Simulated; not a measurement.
**CH₄Al₂O: single-point calculation**

CH₄Al₂O, computed with RKS PBE0-D4/def2-TZVPP.

The geometry comes from this level: PBE0-D4/def2-TZVP.

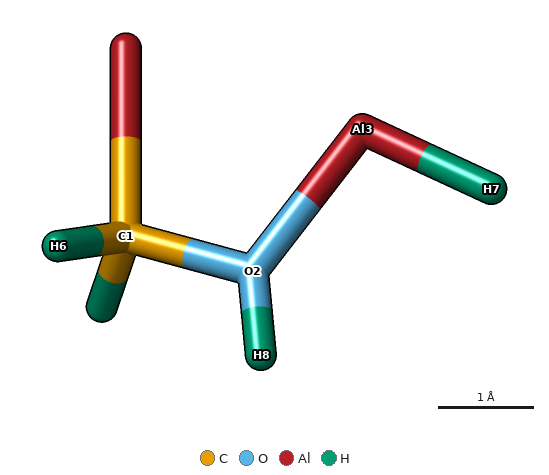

Fig. 1: The structure as given in the input (stick view, seen at a tilt; atoms are numbered from 1 in the order of the input). Sticks mark near contacts.

The input:
```yaml
crystal:
  periodic: [false, false, false]
  atoms:
    - {symbol: C, position_ang: [-0.721398, 0.705833, -0.249261]}
    - {symbol: O, position_ang: [-0.101157, -0.581089, 0.159721]}
    - {symbol: Al, position_ang: [1.783143, -0.327578, 0.209069]}
    - {symbol: Al, position_ang: [0.759816, 2.198775, -0.582570]}
    - {symbol: H, position_ang: [-1.305593, 0.509354, -1.155551]}
    - {symbol: H, position_ang: [-1.414939, 0.997941, 0.547565]}
    - {symbol: H, position_ang: [2.216183, -1.830166, 0.667708]}
    - {symbol: H, position_ang: [-0.708821, -1.313573, 0.330457]}
basis:
  gaussian: {orbitals: def2-TZVPP}
hamiltonian: {xc: pbe0, dispersion: d4}
output: {orbitals: {seedname: orbitals}}
```

Machine: 2 threads of Arm Neoverse V2, 23 GiB of memory available, shared host.

Command:
```bash
dft run in.yaml --threads 2 --pin off --events-out ev --progress --plain --max-ram 4352MiB
```

Log:
```
Functional definition: PBE0
  name "PBE0"
  cite "Adamo & Barone, J. Chem. Phys. 110, 6158 (1999) doi:10.1063/1.478522"
  cite "Perdew, Burke & Ernzerhof, Phys. Rev. Lett. 77, 3865 (1996) doi:10.1103/PhysRevLett.77.3865"
  parent pbe
  parameter a = 0.25
  parameter kappa = 0.804
  parameter beta = 0.06672455060314922
  exchange = (1 - a)*pbe_x(kappa = kappa, mu = beta*pi^2/3) + a*exact_x
  correlation = pbe_c(beta = beta)
1167 factors; their error is unknown
mean field evaluation 1: about -16326.3263 eV, gradient 5.5e1 eV
mean field evaluation 2: about -16314.5944 eV, gradient 9.1e1 eV
mean field evaluation 4: about -16333.0018 eV, gradient 6.7e0 eV
mean field evaluation 8: about -16333.0856 eV, gradient 7.3e-2 eV
mean field evaluation 16: about -16333.1064 eV, gradient 2.3e-5 eV
mean field -16333.10640621 eV, -600.2305894512 hartree, gradient 2.3e-5 eV, S^2 0.000000; 0 other end points of the search recorded, 0 dependent functions left out
reference -16333.10643745 eV, -600.2305905991 hartree; 22, 22 occupied and 180, 180 virtual orbitals, 1167 factors
Total energy: -16333.25521122 eV, -600.2360579345 hartree
```

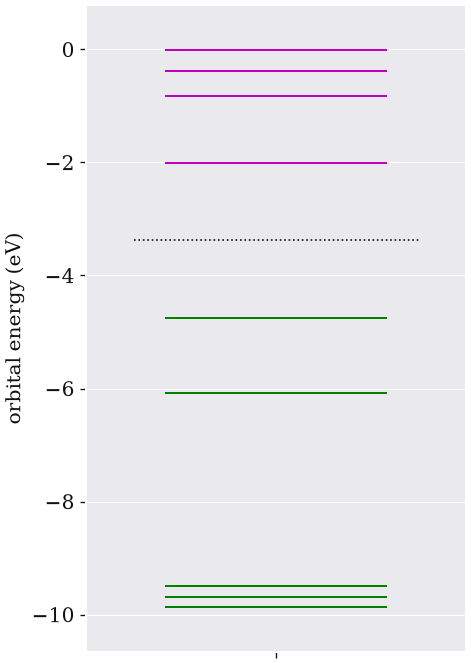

Fig. 2: Orbital energies near the frontier; the dotted line parts filled from empty levels, and levels within 0.02 eV of each other stand side by side. Highest filled −4.74 eV, lowest empty −2.01 eV, 2.73 eV apart.

Summary:

```tsv
quantity	value
outcome	converged
total energy	−16333.2552 eV
mean-field energy	−16333.1064 eV
dispersion energy	−0.1488 eV
SCF solution under orbital rotations	stable
HOMO	−4.74 eV
LUMO	−2.01 eV
wall time	3.6 s (CPU time 7 s)
peak memory	0.4 GiB
```
